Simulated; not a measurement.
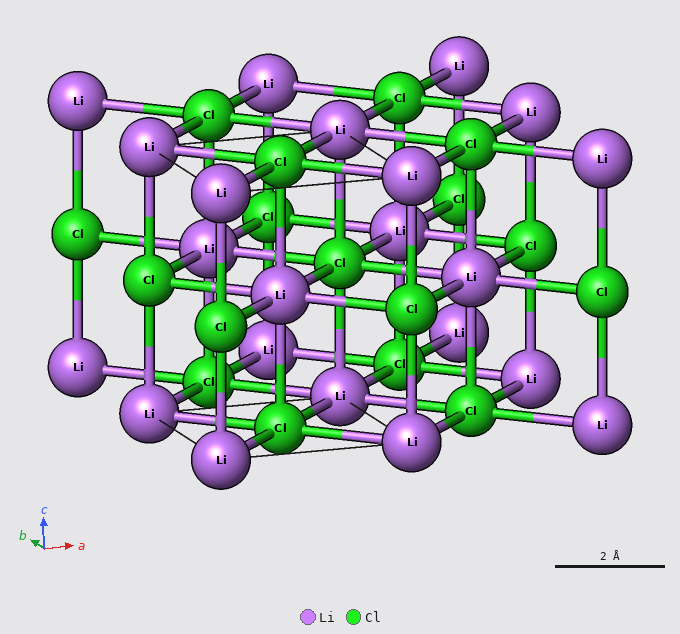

Figure 1. The structure (ball-and-stick view of the cell 2 times as large as that of the calculation, set on its symmetry axes, repeated 2 × 2 × 1, seen slightly off an axis). Near neighbours in the crystal (not all of them lie inside the picture): Li has 6 Cl at 2.52 to 2.64 Å; Cl has 6 Li at 2.52 to 2.64 Å.

## Run report: LiCl, single-point calculation

LiCl (I4/mmm, 2 atoms in the cell), computed with DFT, PBE, plane waves, PAW, spin-polarised.

The structure derives from an entry of the Crystallography Open Database.

Log
```
Warning: crystal.lattice misses the space group found at crystal.symmetry.tolerance 1.0e-5 in a digit that the deck types, which is why this is a warning: making the lattice exact moves one of its numbers by a whole unit of that number's last typed decimal, or more. The operation that it misses by the most changes a squared length by the fraction 2.27e-7. The run uses the lattice that is a stretch of the typed one, with no rotation, onto the one that keeps every operation to a double's rounding (on a very oblique basis the stretch itself rounds by more); the deck's lattice vector that moved farthest moved by 2.07e-7 Å. To run the lattice as typed, set crystal.symmetry.tolerance under 1.60e-7, the least fraction by which an operation that the lattice misses changes a squared length (the same key also sets how far an atom may lie from its image, so lowering it can lose operations that the atoms keep only within it), or set crystal.symmetry.detect: false (a key that needs symmetry detection or time reversal refuses this as the deck is read). crystal.lattice made exact, in Å and degrees: [[3.7393999232000033, -7.395642072044219e-20, 7.441532140603622e-10], [-7.395642071886446e-20, 3.7393999232000033, 7.441532140603093e-10], [1.8696999610984488, 1.8696999610984488, 2.520323407744157]]. Pasted over the deck's crystal.lattice, beside positions in fractional coordinates, it runs the same cell (given as lengths and angles, that cell in the form's own orientation, a rigid turn of the misfit's size from the one run here, for which a checkpoint.post_process_only pass over this run's state can be refused: where this run relaxes nothing, give such a pass this deck's own crystal.lattice, as typed; behind a relaxation, as crystal.lattice, the state's own cell, identity.cell in its checkpoint.json), and a matrix so pasted ends this notice, except on a very skew basis of the lattice, where the rounding of the pasted numbers themselves can read as a misfit: the cell is then moved again, and that move is told again. The lattice as run is in this notice's lattice.as_run_ang field (Run.prep()["deck_notices"] in Python, the deck_notice line of an events file, deck_notices of dft run --dry-run=json, or deck_notices in record.json in the deck's checkpoint.write directory).
Warning: crystal.symmetry: narrowed to the stabiliser of the k-point mesh — unitary ops 16 → 4; excluded 12 operations that carry a point of the 9×9×14 mesh (shift [0, 0, 0]) off the mesh (the run samples exactly the mesh kpoints.mp_grid names, as under crystal.symmetry.detect: false, and its converged state has the mesh's symmetry, not the crystal's; ε∞, the Born charges and the force constants of a linear response (`dielectric:` by the response, `phonons.method: dfpt`) are averaged over those of the crystal's operations that the state keeps within a tolerance, where `mesh_tensors`, `unaveraged_element` or `gamma_mean_max_change_ev_ang2` stands beside them; a row that `dielectric.field_direction` solves alone is averaged likewise, with nothing beside; a Γ-centred mesh of equal divisions is mapped onto itself by every operation and keeps the whole group, as does a half-shifted one under kpoints.further_shifts: images)
Engine: dft, aarch64-unknown-linux-gnu
Pseudopotentials: kind: paw
Pseudopotential: Li, paw, valence charge 3, recommended cutoff 420 eV (normal), Li.paw
Pseudopotential: Cl, paw, valence charge 7, recommended cutoff 420 eV (normal), Cl.paw
Functional definition: PBE
  parameter kappa = 0.804
  parameter beta = 0.06672455060314922
  exchange = pbe_x(kappa = kappa, mu = beta*pi^2/3)
  correlation = pbe_c(beta = beta)
Crystal: 2 atoms, lattice volume = 35.242 Å³
Basis set: ecut = 420 eV, 685 PW (Γ), exchange–correlation on 50×50×50 points (8 copies of the dense FFT grid, shifted against one another)
Bands: 9, of which v1, the nominal top of the filled ones, is band 5 counted from 1 (4 counted from 0)
Symmetry: 4 space group operations
k-points: 320 of 1134
Non-local potential: Li, projectors of the file, l = 0: 3, l = 1: 2, l = 2: 1
Non-local potential: Cl, projectors of the file, l = 0: 2, l = 1: 2, l = 2: 2
PAW form: soft (Blöchl's): semilocal exchange-correlation on the pseudo side does not see the compensation charge
PAW one-centre angular grid: Li, 110 points (default); XC on 64 Gauss nodes
PAW one-centre angular grid: Cl, 110 points (default); XC on 64 Gauss nodes
Initial density: superposition of atomic densities (chi_scale 0.1, normalization cell, long waves kept (reshape's long-wave potential 0.00 eV rms))
Initial wavefunctions: pseudopotential atomic-orbital guess
Functional: x = pbe(κ = 0.804, μ = 0.2195149727645171), c = pbe(β = 0.06672455060314922)
iter 1 solved again at ethr=1.81e-3 eV; its pass at ethr=3.10e-3 eV (dr2=1.81e-1 eV) is discarded
SCF iter   1: F=—  HF=-1287.852795 eV  |F-HF|=—  |Δ(HF+E_count)|=         —  Δρ=1.37e-2 (↑1.37e-2 ↓1.37e-2)  dr2=1.88e-1  dr2_m=0.00e0  M=0.000 μB ∫|m|=0.000 μB  β_m=0.30  ethr=1.81e-3  ⟨swp⟩=1.0  Hψ=24734  notcnv=0
preconditioner: auto → none  [insulator: Δε(μ)=5.605 eV  Ē_g=13.600 eV  σ=0.100 eV  W_gap=1.00  n_scr=8 (ndim 8)  ℏωp=17.7 eV  f_vac=0.000  D(μ)=0.00/eV (n_scr^D=0)  ε∞_Penn≈2.7]
SCF iter   2: F=—  HF=-1287.830762 eV  |F-HF|=—  |Δ(HF+E_count)|=   2.20e-2  Δρ=9.17e-3 (↑9.17e-3 ↓9.17e-3)  dr2=8.20e-2  dr2_m=0.00e0  M=0.000 μB ∫|m|=0.000 μB  β_m=0.58  ethr=1.81e-3  ⟨swp⟩=2.0  Hψ=4154  notcnv=0
SCF iter   3: F=—  HF=-1287.825854 eV  |F-HF|=—  |Δ(HF+E_count)|=   4.91e-3  Δρ=1.18e-3 (↑1.18e-3 ↓1.18e-3)  dr2=1.30e-3  dr2_m=0.00e0  M=0.000 μB ∫|m|=0.000 μB  β_m=0.57  ethr=8.20e-4  ⟨swp⟩=3.0  Hψ=5657  notcnv=0
SCF iter   4: F=—  HF=-1287.826411 eV  |F-HF|=—  |Δ(HF+E_count)|=   5.57e-4  Δρ=2.51e-4 (↑2.51e-4 ↓2.51e-4)  dr2=6.10e-5  dr2_m=0.00e0  M=0.000 μB ∫|m|=0.000 μB  β_m=0.74  ethr=1.30e-5  ⟨swp⟩=2.6  Hψ=3849  notcnv=0
SCF iter   5: F=—  HF=-1287.826482 eV  |F-HF|=—  |Δ(HF+E_count)|=   7.09e-5  Δρ=2.33e-5 (↑2.33e-5 ↓2.33e-5)  dr2=1.01e-6  dr2_m=0.00e0  M=0.000 μB ∫|m|=0.000 μB  β_m=0.84  ethr=6.10e-7  ⟨swp⟩=2.0  Hψ=4426  notcnv=0
iter 6 met the thresholds in force, and the SCF goes on: an eigenvalue changes by 0.09 meV, over its tolerance of 0.06 meV (output.eigenvalues, Limitations)
SCF iter   6: F=-1287.826483 eV  HF=-1287.826483 eV  |F-HF|=6.10e-9  |Δ(HF+E_count)|=   9.10e-7  Δρ=2.55e-6 (↑2.55e-6 ↓2.55e-6)  dr2=5.40e-9  dr2_m=0.00e0  M=0.000 μB ∫|m|=0.000 μB  β_m=0.84  ethr=1.00e-9  ⟨swp⟩=6.0  Hψ=14807  notcnv=0
SCF iter   7: F=-1287.826483 eV  HF=-1287.826483 eV  |F-HF|=2.79e-10  |Δ(HF+E_count)|=   8.13e-9  Δρ=2.92e-7 (↑2.92e-7 ↓2.92e-7)  dr2=6.06e-11  dr2_m=0.00e0  M=0.000 μB ∫|m|=0.000 μB  ethr=5.40e-11  ⟨swp⟩=1.6  Hψ=8276  notcnv=0
SCF 1 converged in 7 iterations: F = -1287.826483 eV  dr2 = 6.06e-11
  greatest PAW one-centre occupation: 1.000 electrons in one spin orbital (limit 2), on the Li atom at site 0 (counted from 0), in its partial waves of l = 0
```

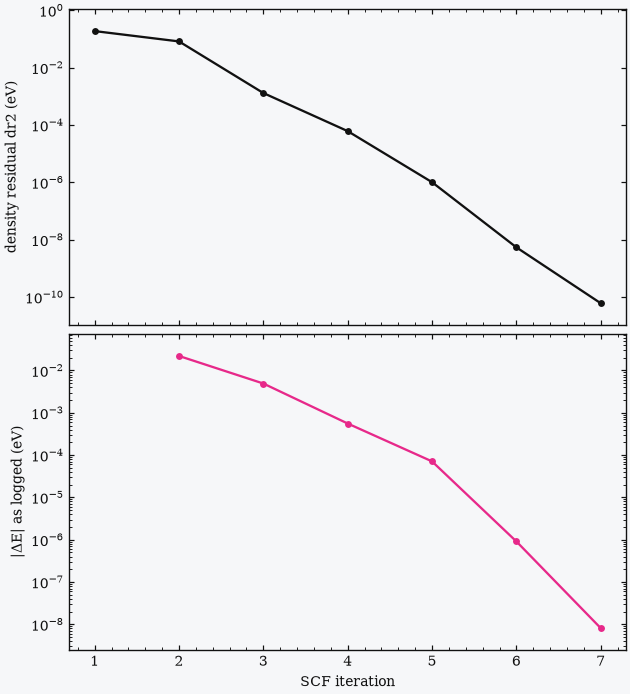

Figure 2. Convergence of the self-consistent field: density residual dr2 and size of the energy change against the SCF iteration. The residual falls at every step.

```
SCF converged after 7 iterations
an eigenvalue changed by more than its tolerance at an iteration that met the thresholds in force, so the SCF went on 1 time: the last check found none over its tolerance
Magnetization: 0.0000 μB (5.0000 up, 5.0000 down)
Absolute magnetization: 0.0000 μB (∫|ρ↑−ρ↓|)
Spin contamination: 0.0000 ħ² per cell (⟨S²⟩ above its minimum at these occupations)
Per-site moments (μB) at R_I (Å): [(0.0, 1.0396334053875016), (0.0, 1.0396334053875016)]
Free energy (F): -1287.826483 eV
Harris-Foulkes:  -1287.826483 eV  (|F-HF|=2.79e-10)
Internal energy: -1287.826483 eV  (E = F + TS)
E sigma→0 (E₀):  -1287.826483 eV
Fermi energy:    4.403584 eV
--- Per-component energies (eV) ---
  E_band       = -106.389087
  E_kinetic    = 183.284390
  E_local      = -334.516233  (includes V_loc(G=0)·N_el)
  E_nonlocal   = -4.785034
  E_hartree    = 98.016280
  E_xc         = -118.484742
  E_vxc        = -136.672883  (∫ρ·V_xc dr)
  E_paw        = -680.406258  (= ΣΔE_a)
  E_vpaw       = -9.731971  (= ΣTr[D̂ρ^β])
  E_aug_tail   = 0.000100  (compensation charges beyond the density's cutoff)
  E_ewald      = -430.934987
  E_smearing   = -0.000000  (= −TS)
  E_closure    = 0.000000  (closes the sum)
  Σ components = -1287.826483   (vs F -1287.826483, Δ=0.00e0)
--- Forces (eV/Å), atoms counted from 1 ---
  atom   1  Li     0.00000000     0.00000000     0.00000000
  atom   2  Cl     0.00000000     0.00000000     0.00000000
  max |Σ_I F_I| component: 0.00e0 eV/Å
--- Stress (GPa, compression-positive) ---
       -1.203461      -0.000000       0.000000
       -0.000000      -1.203461       0.000000
        0.000000       0.000000       0.027528
  P = ⅓ Tr σ = -0.7931 GPa (-7.931 kbar)
--- Band table (eV; the first three rows and the last of 640) ---
  k-point 0 ↑: bands = ["-42.2398", "-11.9150", "1.2359", "1.3806", "1.3806", "7.4254", "12.9800", "12.9800", "13.3743"]
  k-point 1 ↑: bands = ["-42.2397", "-11.8828", "1.0912", "1.3153", "1.3153", "7.6689", "12.9318", "12.9318", "12.9407"]
  k-point 2 ↑: bands = ["-42.2392", "-11.7897", "0.7060", "1.1376", "1.1376", "8.3374", "12.0735", "12.5707", "12.9314"]
  k-point 319 ↓: bands = ["-42.2371", "-11.2091", "-1.3239", "0.1432", "0.5063", "9.2066", "9.8562", "13.0915", "14.2665"]
```

The run was set up as follows.

Input
```yaml
crystal:
  lattice:
    - [3.7393999232, 0.0, 1.506e-07]
    - [0.0, 3.7393999232, 1.506e-07]
    - [1.8697000621, 1.8697000621, 2.5203235576]
  atoms:
    - { symbol: Li, position: [0.0, 0.0, 0.0] }
    - { symbol: Cl, position: [0.5, 0.5, 0.0] }
basis:
  ecutwfc: 420
kpoints:
  mp_grid: { grid: [9, 9, 14] }
hamiltonian:
  xc: pbe
scf:
  occupations: { method: gaussian, width: 0.1 }
  initial_density: { chi_scale: 0.1 }
output:
  forces: true
  eigenvalues: true
  stress: true
magnetization:
  spin_polarized: true
```

Run as:
```bash
dft run input.yaml --threads 2 --pin off --max-ram 6144MiB --backend cpu --events-out ev --progress --plain --runs-dir out
```

Summary

- outcome: converged
- space group (tolerance 0.01 Å): I4/mmm (139)
- electrons treated: 10
- free energy: −1287.8265 eV
- Fermi energy: 4.404 eV
- gap on the k-point mesh: 6.04 eV
- net moment of the cell: 0.00 μB
- integrated absolute moment: 0.00 μB
- pressure: −0.79 GPa
- largest force (length of the vector): under 0.001 eV/Å
- hardware: 2 threads of an Arm (aarch64) CPU, shared host
- wall time: 4.7 s (CPU time 8.3 s)
- peak memory: 0.41 GiB

Settings chosen away from the usual ones: scf.initial_density.chi_scale set to 0.1; magnetization set to {"spin_polarized": true}. Warnings of the run: spin is on but no starting moments are given; the structure was made exactly symmetric; the k-point mesh lowers the symmetry that the run can use.
